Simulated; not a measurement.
# Bands by layer and vacuum level of bilayer Bi2Te3, part 2 of 3

Wanted: the bands by layer, the work function or ionisation potential, and valence spectra of bilayer Bi2Te3.

DFT, PBEsol, plane-wave PAW, default files, scalar-relativistic (the session's first sound run).

So far, gap on the k-mesh (eV): step 2 (the crystal that the slab is cut from) 0.237.

## Step 3: Bands by layer

System of this step: Bi2Te3. The cell holds 10 atoms: 6 Te and 4 Bi. Cell: a = 4.386 Å, b = 4.386 Å, c = 32.719 Å, α = 90.0°, β = 90.0°, γ = 120.0°. It derives from Bi2Te3. How the cell was made: sheets cut from a layered crystal; 2 sheets. Regions: L1, 1 atom (1 Te); L2, 1 atom (1 Bi); L3, 1 atom (1 Te); mid, 2 atoms (2 Te); rest, 5 atoms (3 Bi and 2 Te). Vacuum lies along c.

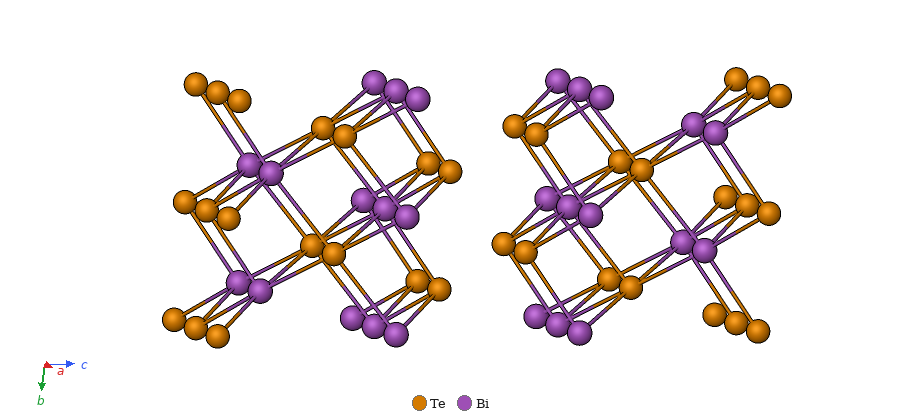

The cell of this step (tellurium orange, bismuth purple). Bonds to atoms that aren't drawn are left out. 2×2×1 cells are drawn. Some periodic images of atoms are drawn too.

This is the main run. States are solved along the surface zone's path and weighed by where they lie along the normal, since photoemission sees the top layers.

Input file input.yaml:

```yaml
crystal:
  lattice:
    - [4.386, 0.0, 0.0]
    - [-2.193, 3.798387421, 0.0]
    - [0.0, 0.0, 32.7187570001]
  atoms:
    - { symbol: Te, position: [0.0, 0.0, 0.7601514092] }
    - { symbol: Bi, position: [0.6666666667, 0.3333333333, 0.7087191956] }
    - { symbol: Te, position: [0.3333333333, 0.6666666667, 0.6481831053] }
    - { symbol: Bi, position: [0.0, 0.0, 0.5883708743] }
    - { symbol: Te, position: [0.6666666667, 0.3333333333, 0.536294116] }
    - { symbol: Te, position: [0.3333333333, 0.6666666667, 0.463705884] }
    - { symbol: Bi, position: [0.0, 0.0, 0.4116291257] }
    - { symbol: Te, position: [0.6666666667, 0.3333333333, 0.3518168947] }
    - { symbol: Bi, position: [0.3333333333, 0.6666666667, 0.2912808044] }
    - { symbol: Te, position: [0.0, 0.0, 0.2398485908] }
kpoints:
  mp_grid: { grid: [6, 6, 1] }
scf:
  occupations: { method: fermi_dirac, width: 0.02 }
  n_extra_bands: 18
hamiltonian:
  xc: pbesol
  pseudopotentials: { kind: paw }
output:
  forces: true
  write_potential: true
  volumetric_format: []
  efg: { contact_densities: true }
  dos:
    projected: true
    de: 0.05
    e_range: [-30, 12]
    method: { smearing: { sigma: 0.12, scheme: gaussian } }
  eigenstates:
    kpoints:
      - [0.33333333, 0.33333333, 0.0]
      - [0.31666667, 0.31666667, 0.0]
      - [0.3, 0.3, 0.0]
      - [0.28333333, 0.28333333, 0.0]
      - [0.26666667, 0.26666667, 0.0]
      - [0.25, 0.25, 0.0]
      # [... 40 more points ...]
      - [0.36666667, 0.26666667, 0.0]
      - [0.35, 0.3, 0.0]
    e_range: [-8.0, 6.0]
    unfold:
      supercell_matrix: [[1, 0, 0], [0, 1, 0], [0, 0, 1]]
      layers:
        axis: 3
        edges: [0.117594, 0.321549, 0.418299, 0.581701, 0.67845, 0.882405]
```

Command:

```console
$ dft run input.yaml --threads 4 --pin off --max-ram 12288MiB --backend cpu --events-out ev --progress --plain --runs-dir out
```

Numbers of over 12 decimals in the logs are rounded to 6 here.

Output:

```text
[...]
Crystal: 10 atoms, lattice volume = 545.086 Å³
Basis set: ecut = 420 eV, 10699 PW (Γ), exchange–correlation on 60×60×450 points (8 copies of the dense FFT grid, shifted against one another)
Bands: 96, of which v1, the nominal top of the filled ones, is band 78 counted from 1 (77 counted from 0)
Symmetry: 12 space group operations
[...]
k-points: 7 of 36
[...]
SCF iter   1: F=—  HF=-90379.098252 eV  |F-HF|=—  |Δ(HF+E_count)|=         —  Δρ=1.93e-3  dr2=2.05e-1  ethr=1.77e-3  ⟨swp⟩=7.9  Hψ=2961  notcnv=0  defer=27
[...]
SCF iter   9: F=-90379.084175 eV  HF=-90379.084175 eV  |F-HF|=6.55e-10  |Δ(HF+E_count)|=   1.37e-7  Δρ=1.35e-6  dr2=2.10e-8  ethr=6.41e-11  ⟨swp⟩=22.0  Hψ=6245  notcnv=0
SCF 1 converged in 9 iterations: F = -90379.084175 eV  dr2 = 2.10e-8
[...]
NSCF: frozen V_eff on 48 k-points
WARN: The output density's exchange-correlation potential varies sharply where the density is thin. Do not read a vacuum level from v_tot or v_xc, or from such a field of the output density. On a cell that repeats whose density bears no net charge and no dipole along the vacuum's axis use v_es (v_loc + v_h of the components); under efield.dipole_correction with no amplitude use v_es + v_field, which holds any externa [...]
SCF converged after 9 iterations
Free energy (F): -90379.084175 eV
[...]
Internal energy: -90379.084175 eV  (E = F + TS)
E sigma→0 (E₀):  -90379.084175 eV
Entropy (-TS):   -0.000000 eV (-0.000 meV/atom)
Fermi energy:    3.771285 eV
[...]
--- Forces (eV/Å), atoms counted from 1 ---
  atom   1  Te     0.00000000     0.00000000     0.09802136
  atom   2  Bi    -0.00000000    -0.00000000     0.08176316
  atom   3  Te     0.00000000     0.00000000     0.03550675
  atom   4  Bi     0.00000000     0.00000000     0.01784562
  atom   5  Te     0.00000000    -0.00000000     0.00266742
  atom   6  Te     0.00000000     0.00000000    -0.00266742
  atom   7  Bi     0.00000000    -0.00000000    -0.01784562
  atom   8  Te     0.00000000    -0.00000000    -0.03550675
  atom   9  Bi    -0.00000000     0.00000000    -0.08176316
  atom  10  Te     0.00000000    -0.00000000    -0.09802136
  max |Σ_I F_I| component: 1.62e-17 eV/Å
[...]
atom   1  Te V_zz =    -8.684965   η = 0.0000   by run symmetry: allowed
            electrostatic potential = -8642.526694 V   contact ρ = 1466670.304602 e/Å³
  atom   2  Bi V_zz =    -0.889152   η = 0.0000   by run symmetry: allowed
            electrostatic potential = -17822.565360 V   contact ρ = 17884150.831973 e/Å³
  atom   3  Te V_zz =    +7.280988   η = 0.0000   by run symmetry: allowed
            electrostatic potential = -8642.542733 V   contact ρ = 1466662.800612 e/Å³
  atom   4  Bi V_zz =    +1.876142   η = 0.0000   by run symmetry: allowed
            electrostatic potential = -17822.597800 V   contact ρ = 17884132.083320 e/Å³
  atom   5  Te V_zz =    +1.553880   η = 0.0000   by run symmetry: allowed
            electrostatic potential = -8642.339789 V   contact ρ = 1466683.069555 e/Å³
  atom   6  Te V_zz =    +1.553880   η = 0.0000   by run symmetry: allowed
            electrostatic potential = -8642.339789 V   contact ρ = 1466683.069555 e/Å³
  atom   7  Bi V_zz =    +1.876142   η = 0.0000   by run symmetry: allowed
            electrostatic potential = -17822.597800 V   contact ρ = 17884132.083320 e/Å³
  atom   8  Te V_zz =    +7.280988   η = 0.0000   by run symmetry: allowed
            electrostatic potential = -8642.542733 V   contact ρ = 1466662.800612 e/Å³
  atom   9  Bi V_zz =    -0.889152   η = 0.0000   by run symmetry: allowed
            electrostatic potential = -17822.565360 V   contact ρ = 17884150.831973 e/Å³
  atom  10  Te V_zz =    -8.684965   η = 0.0000   by run symmetry: allowed
            electrostatic potential = -8642.526694 V   contact ρ = 1466670.304602 e/Å³
--- Band table (eV; the first three rows and the last of 7) ---
  k-point 0: bands = [... 74 lower, 2.6744, 2.8589, 2.8589, 3.5306, 4.0116, 4.4288, 4.4940, 4.4940, ... 14 higher]
  k-point 1: bands = [... 74 lower, 2.8582, 2.9913, 3.2766, 3.4149, 4.5090, 4.8563, 4.8613, 5.1260, ... 14 higher]
  k-point 2: bands = [... 74 lower, 2.5008, 2.9132, 2.9613, 3.1881, 4.6514, 5.1331, 5.1546, 5.4392, ... 14 higher]
  k-point 6: bands = [... 74 lower, 2.4368, 3.0042, 3.0042, 3.2344, 5.2780, 5.2780, 5.5497, 6.1248, ... 14 higher]
```

Wall time 38 s (4 threads of Intel Xeon Platinum 8223CL at 3.00GHz (Skylake/Cascade Lake), shared host); peak memory 2.2 GiB; 2.4 min of CPU time.

This step gave:

* free energy: -90379.0842 eV
* Fermi energy: 3.771 eV
* gap on the k-mesh: 0.4810 eV
* share of occupied states in no projected shell: 0.0039 of the occupied states in the window
* ionisation potential, upper face: 5.155 eV
* upper vacuum level less the lowest empty level (Kohn–Sham affinity): 4.72 eV
* ionisation potential, lower face: 5.155 eV
* gap on the path: 0.4350 eV

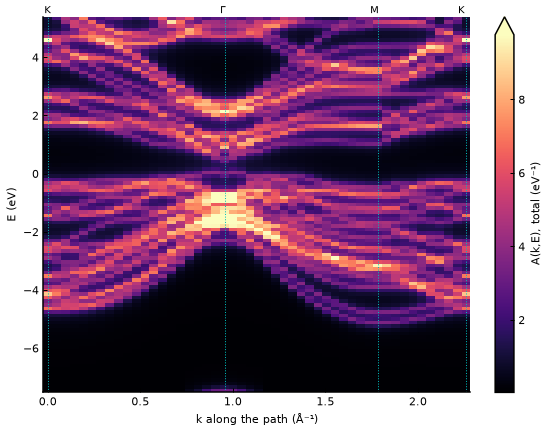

A(k,E), total over k along the path and E. Zero: valence-band maximum.

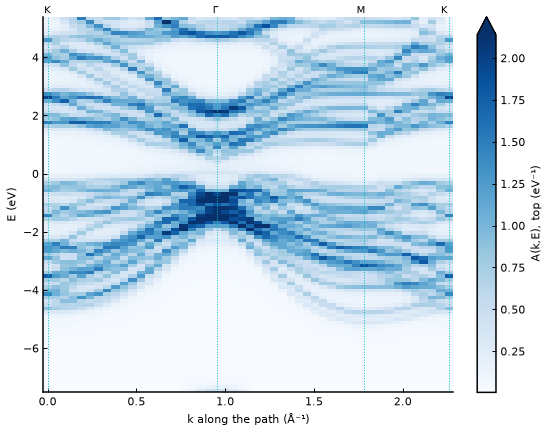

A(k,E), top over k along the path and E. Zero: valence-band maximum.

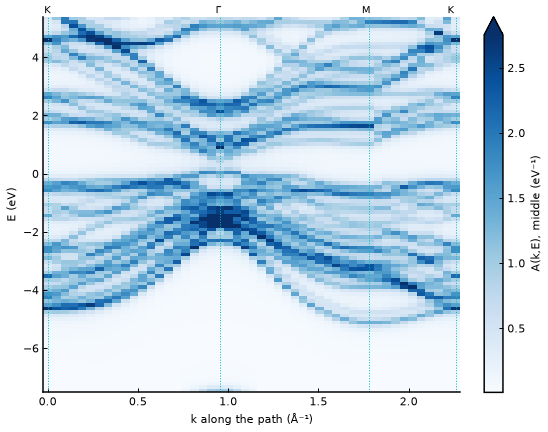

A(k,E), middle over k along the path and E. Zero: valence-band maximum.

Peaks of A(k,E) at the labelled points: for each region the eleven nearest the zero at most, each over 6 % of that point's highest, and the highest may be left out; weight and spread sum the levels within three half widths or 0.3 eV, so near peaks share levels. Peaks of the spectral function, the first 40 of 99 rows:

| point | weight on | E (eV) | A (1/eV) | weight near the peak | rms spread of levels (eV) |
| --- | --- | --- | --- | --- | --- |
| K | total | -3.52 | 7.028 | 2 | 0 |
| K | total | -2.9 | 4.241 | 3 | 0.145 |
| K | total | -2.6 | 7.422 | 3 | 0.107 |
| K | total | -2.4 | 4.615 | 3 | 0.107 |
| K | total | -1.44 | 6.853 | 2 | 0 |
| K | total | -1.1 | 4.018 | 1 | 0 |
| K | total | -0.52 | 7.124 | 3 | 0.108 |
| K | total | -0.32 | 4.417 | 3 | 0.108 |
| K | total | 1.74 | 6.906 | 3 | 0.128 |
| K | total | 2.02 | 4.272 | 3 | 0.128 |
| K | total | 2.6 | 7.792 | 3 | 0.065 |
| K | top | -3.52 | 1.731 | 0.506 | 0 |
| K | top | -2.9 | 1.13 | 0.698 | 0.151 |
| K | top | -2.6 | 1.603 | 0.709 | 0.112 |
| K | top | -2.38 | 1.233 | 0.709 | 0.112 |
| K | top | -1.44 | 1.469 | 0.431 | 0 |
| K | top | -1.1 | 0.782 | 0.192 | 0 |
| K | top | -0.52 | 1.264 | 0.504 | 0.104 |
| K | top | -0.32 | 0.697 | 0.504 | 0.104 |
| K | top | 1.74 | 1.488 | 0.644 | 0.128 |
| K | top | 2.02 | 0.922 | 0.644 | 0.128 |
| K | top | 2.6 | 1.992 | 0.778 | 0.066 |
| K | middle | -3.52 | 2.131 | 0.618 | 0 |
| K | middle | -2.9 | 1.244 | 0.922 | 0.143 |
| K | middle | -2.6 | 2.282 | 0.875 | 0.102 |
| K | middle | -2.4 | 1.224 | 0.875 | 0.102 |
| K | middle | -1.44 | 1.427 | 0.406 | 0 |
| K | middle | -1.1 | 1.012 | 0.254 | 0 |
| K | middle | -0.52 | 2.207 | 0.94 | 0.109 |
| K | middle | -0.32 | 1.381 | 0.94 | 0.109 |
| K | middle | 1.74 | 1.749 | 0.83 | 0.133 |
| K | middle | 2.02 | 1.331 | 0.83 | 0.133 |
| K | middle | 2.6 | 1.885 | 0.767 | 0.068 |
| Γ | total | -2.3 | 3.871 | 1 | 0 |
| Γ | total | -1.58 | 14.79 | 8 | 0.131 |
| Γ | total | -1.24 | 10.28 | 4 | 0.093 |
| Γ | total | -0.88 | 14.11 | 6 | 0.103 |
| Γ | total | -0.7 | 9.655 | 6 | 0.103 |
| Γ | total | 0 | 3.954 | 1 | 0 |
| Γ | total | 0.48 | 4.114 | 1 | 0 |

The DOS has structure finer than the step of the table below, so its rows give means over 2.5 eV, whole bins alone (the curve runs from -24.7 to 5.17 eV). Peaks (eV: height): total -22.83: 166; Te 5p -3.63: 6.91, -2.93: 7.04, -2.33: 7.82, -0.53: 9.48; Te 5s -11.63: 2.41, -10.53: 8.39, -9.63: 4.18; Bi 6p -3.63: 4.24, -2.93: 4.26, -2.33: 4.51, 1.67: 6.34; Bi 6s -12.23: 2.11, -11.63: 3.09, -11.23: 3.72, -9.63: 2.88.

DOS against E, zero at the valence-band maximum; means over each step; values in states/eV/cell:

| E (eV) | total | Te 5p | Te 5s | Bi 6p | Bi 6s | Bi 5d |
| --- | --- | --- | --- | --- | --- | --- |
| -22.5 | 16.0 | 0.0126 | 0.00551 | 6.3e-4 | 2.5e-5 | 16.0 |
| -20.0 | 0 | 0 | 0 | 0 | 0 | 0 |
| -17.5 | 0 | 0 | 0 | 0 | 0 | 0 |
| -15.0 | 0 | 0 | 0 | 0 | 0 | 0 |
| -12.5 | 2.67 | 0.188 | 1.03 | 0.153 | 1.29 | 0.00110 |
| -10.0 | 4.88 | 0.209 | 2.94 | 0.378 | 1.35 | 0.00480 |
| -7.5 | 0.448 | 0.0225 | 0.230 | 0.0153 | 0.180 | 0 |
| -5.0 | 2.13 | 1.21 | 0.0408 | 0.852 | 0.0120 | 9.6e-4 |
| -2.5 | 8.07 | 5.08 | 0.215 | 2.59 | 0.108 | 0.00545 |
| 0.0 | 4.77 | 3.70 | 0.101 | 0.663 | 0.209 | 0.00502 |
| 2.5 | 7.32 | 2.74 | 0.191 | 3.61 | 0.0393 | 0.00149 |

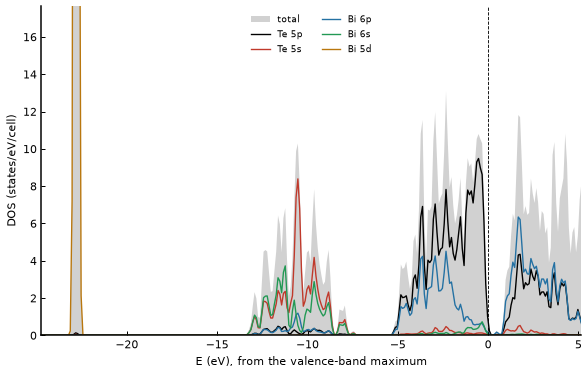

DOS against E. The peaks of deep states run off the scale.

Simulated valence spectra by photon energy, shown to 13 eV, since a deeper line would dwarf them at some energies; the 100 % can be that line's tail at the edge; this run's widths, added to any smearing of the DOS itself: Gaussian 0.3 eV, Lorentzian 0.05 eV plus 0.08 an eV of depth. Intensity against binding energy, zero at the valence-band maximum; values in % of the maximum within 13 eV:

| binding energy (eV) | 21.2 eV | 100 eV | 1486.7 eV | 5950 eV |
| --- | --- | --- | --- | --- |
| -1 | 1.49 | 3.63 | 2.78 | 2.93 |
| 0 | 22.5 | 16.0 | 24.6 | 26.0 |
| 1 | 98.5 | 62.2 | 91.4 | 89.4 |
| 2 | 86.6 | 57.6 | 75.4 | 82.5 |
| 3 | 79.0 | 52.1 | 73.3 | 86.2 |
| 4 | 42.2 | 27.3 | 43.6 | 54.2 |
| 5 | 13.0 | 12.6 | 16.9 | 21.5 |
| 6 | 2.18 | 8.85 | 6.27 | 7.68 |
| 7 | 1.40 | 12.2 | 7.76 | 10.1 |
| 8 | 2.55 | 28.2 | 18.5 | 26.9 |
| 9 | 5.67 | 68.9 | 41.9 | 62.0 |
| 10 | 6.83 | 99.8 | 59.5 | 88.0 |
| 11 | 4.83 | 78.6 | 56.8 | 87.1 |
| 12 | - | 55.9 | 41.8 | 64.1 |

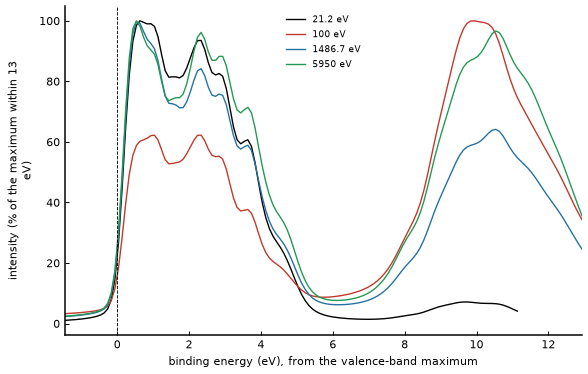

Intensity, plotted against binding energy.

Maxima picked by a test of local sharpness, so broad peaks and shoulders can be missing; peaks within 0.45 eV of a curve's cut are left out. Valence peaks, by row:

| photon energy (eV) | binding energy (eV) | height (% of the maximum within 13 eV) | main shell | its share (%) |
| --- | --- | --- | --- | --- |
| 21.2 | 9.709 | 7.128 | Bi 6p | 34.68 |
| 21.2 | 3.609 | 60.82 | Te 5p | 62.71 |
| 21.2 | 2.859 | 82.64 | Te 5p | 67.72 |
| 21.2 | 2.309 | 93.88 | Te 5p | 70.88 |
| 21.2 | 0.9093 | 99.02 | Te 5p | 93.14 |
| 21.2 | 0.6593 | 100 | Te 5p | 94.51 |
| 100 | 22.81 | 1509 | Bi 5d | 99.96 |
| 100 | 9.909 | 100 | Te 5s | 85.26 |
| 100 | 3.609 | 37.74 | Te 5p | 50.52 |
| 100 | 2.309 | 62.47 | Te 5p | 60.62 |
| 100 | 1.009 | 62.35 | Te 5p | 82.72 |
| 1487 | 22.81 | 730.7 | Bi 5d | 99.94 |
| 1487 | 10.51 | 64.17 | Te 5s | 71.25 |
| 1487 | 3.609 | 58.97 | Te 5p | 67.41 |
| 1487 | 2.859 | 75.95 | Te 5p | 69.06 |
| 1487 | 2.309 | 84.41 | Te 5p | 70.85 |
| 1487 | 0.5593 | 100 | Te 5p | 89.12 |
| 5950 | 22.81 | 670.1 | Bi 5d | 99.91 |
| 5950 | 10.56 | 96.68 | Te 5s | 68.34 |
| 5950 | 3.609 | 71.47 | Te 5p | 52.81 |
| 5950 | 2.909 | 88.6 | Te 5p | 53.53 |
| 5950 | 2.309 | 96.28 | Te 5p | 55.06 |
| 5950 | 0.5093 | 100 | Te 5p | 80.27 |

The planar mean, electrostatic potential oscillates, so the rows of the table below give means over windows of 3.64 Å about each position, cut where the curve ends. Its maxima inside the range that stand out by 2 % of the span (Å: eV): 7.9: 1.65, 10.5: -1.18, 11.5: 1.72, 12.5: -1.31, 15.3: 1.48, 16.4: 1.89, 17.4: 1.48, 20.2: -1.31, 21.2: 1.72, 22.2: -1.18, 24.9: 1.65. Its minima: 7.3: -0.231, 9.5: -10.5, 10.8: -1.54, 12.2: -1.66, 13.5: -10.6, 15.7: -0.527, 17.0: -0.527, 19.2: -10.6, 20.5: -1.66, 22.0: -1.54, 23.3: -10.5, 25.4: -0.231.

From the valence-band maximum. The planar mean, electrostatic potential by z; means over each step:

| z (Å) | planar mean, electrostatic potential (eV) |
| --- | --- |
| 1.82 | 5.15 |
| 5.46 | 4.37 |
| 9.10 | -3.66 |
| 12.74 | -3.66 |
| 16.38 | 0.206 |
| 20.02 | -3.64 |
| 23.66 | -3.64 |
| 27.30 | 4.43 |
| 30.94 | 5.15 |

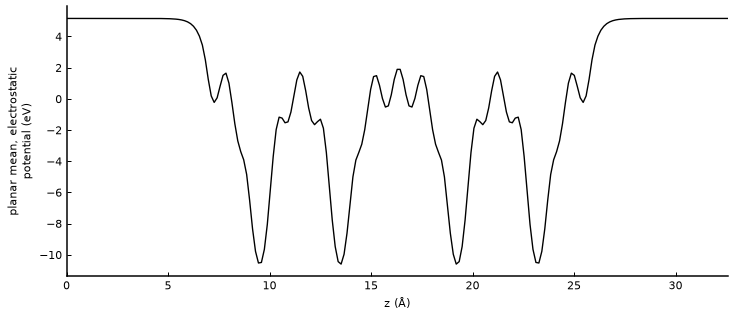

Planar mean, electrostatic potential, plotted against z.

The spectra weight each projected shell by its atomic cross section (Dirac–Hartree–Slater) and angular factor, for linear light with the analyser at 30° from the polarisation. Broadening, on top of any smearing of the DOS itself: a Gaussian of 0.3 eV and a Lorentzian of 0.05 eV plus 0.08 times the binding energy (full widths), Fermi edge at 77 K. Each atom is damped by exp[−depth/(λ cos θ)], θ = 75° from the normal, λ from the universal curve. Curves are cut 10 eV under the photon energy, above any shell that the free atom's threshold puts out of reach, or at the lower edge of the window: 11.2 eV at 21.2 eV, 24.8 eV at 100 eV, 24.8 eV at 1486.7 eV and 24.8 eV at 5950 eV. Dipole terms alone, which is rough above 3 keV; no background, satellites or final-state effects.

How the area divides among the shells (%):

| shell | 21.2 eV | 100 eV | 1486.7 eV | 5950 eV |
| --- | --- | --- | --- | --- |
| Te 5s | 0.4 | 6.7 | 6.4 | 9.2 |
| Te 5p | 74.4 | 3.2 | 10.1 | 9.2 |
| Bi 6s | 2.3 | 0.5 | 2.6 | 5.2 |
| Bi 6p | 23.0 | 0.8 | 2.2 | 4.2 |
| Bi 5d | 0.0 | 88.8 | 78.7 | 72.2 |

Cross sections used, in Mb an electron:

| shell | 21.2 eV | 100 eV | 1486.7 eV | 5950 eV |
| --- | --- | --- | --- | --- |
| Te 5s | 0.034 | 0.042 | 8.4e-4 | 6.2e-5 |
| Te 5p | 1.4 | 0.020 | 6.2e-4 | 3.1e-5 |
| Bi 6s | 0.44 | 0.016 | 5.5e-4 | 5.3e-5 |
| Bi 6p | 1.4 | 0.019 | 3.6e-4 | 3.2e-5 |
| Bi 5d | - | 0.42 | 0.0041 | 1.8e-4 |

Regions along c: top from 22.2 to 28.9 Å, middle from 13.7 to 19.0 Å.

States with weight above 0.08 nearest the zero at K of the zone, within the window kept, -7.7 to 5.4 eV (levels that the program groups as degenerate share a row):

| E (eV) | weight, total | weight, top | weight, middle |
| --- | --- | --- | --- |
| -2.60 | 2.00 | 0.41 | 0.63 |
| -2.38 | 1.00 | 0.29 | 0.24 |
| -1.45 | 2.00 | 0.43 | 0.41 |
| -1.09 | 1.00 | 0.19 | 0.25 |
| -0.53 | 2.00 | 0.36 | 0.62 |
| -0.30 | 1.00 | 0.15 | 0.32 |
| 1.75 | 2.00 | 0.43 | 0.50 |
| 2.02 | 1.00 | 0.21 | 0.33 |
| 2.59 | 2.00 | 0.51 | 0.46 |
| 2.73 | 1.00 | 0.27 | 0.31 |

States with weight above 0.08 nearest the zero at Γ of the zone, within the window kept, -7.7 to 5.4 eV (levels that the program groups as degenerate share a row):

| E (eV) | weight, total | weight, top | weight, middle |
| --- | --- | --- | --- |
| -1.23 | 2.00 | 0.53 | 0.69 |
| -0.93 | 1.00 | 0.42 | 0.05 |
| -0.90 | 1.00 | 0.41 | 0.06 |
| -0.86 | 2.00 | 0.47 | 0.24 |
| -0.67 | 2.00 | 0.31 | 0.60 |
| 0.00 | 1.00 | 0.07 | 0.48 |
| 0.48 | 1.00 | 0.17 | 0.25 |
| 0.90 | 1.00 | 0.16 | 0.41 |
| 0.96 | 2.00 | 0.33 | 0.62 |
| 1.32 | 2.00 | 0.52 | 0.46 |

States with weight above 0.08 nearest the zero at M of the zone, within the window kept, -7.7 to 5.4 eV (levels that the program groups as degenerate share a row):

| E (eV) | weight, total | weight, top | weight, middle |
| --- | --- | --- | --- |
| -1.66 | 1.00 | 0.22 | 0.19 |
| -1.28 | 1.00 | 0.29 | 0.17 |
| -1.15 | 1.00 | 0.17 | 0.19 |
| -0.77 | 1.00 | 0.17 | 0.31 |
| -0.70 | 1.00 | 0.14 | 0.31 |
| -0.48 | 1.00 | 0.17 | 0.34 |
| 1.05 | 1.00 | 0.22 | 0.29 |
| 1.60 | 1.00 | 0.18 | 0.29 |
| 1.62 | 1.00 | 0.21 | 0.36 |
| 1.74 | 1.00 | 0.21 | 0.29 |

The largest force component on a free atom is 0.098 eV/Å, so the geometry isn't quite at rest for these settings.

[end of part 2 of 3]

[Logs are printed without paths, hosts, clocks, repeated set-up lines and the standing remarks that a program may print on its own settings, such as how far it seeks lower states.]

[Hosts, paths, dates, database ids (printed as entryN), source tags and the programs' standing remarks are cut or masked in the printed files.]

[Maps of the electrostatic potential energy from the program leave out the sawtooth potential of an applied field or a dipole correction, so their vacuum need not be flat; work functions include it.]
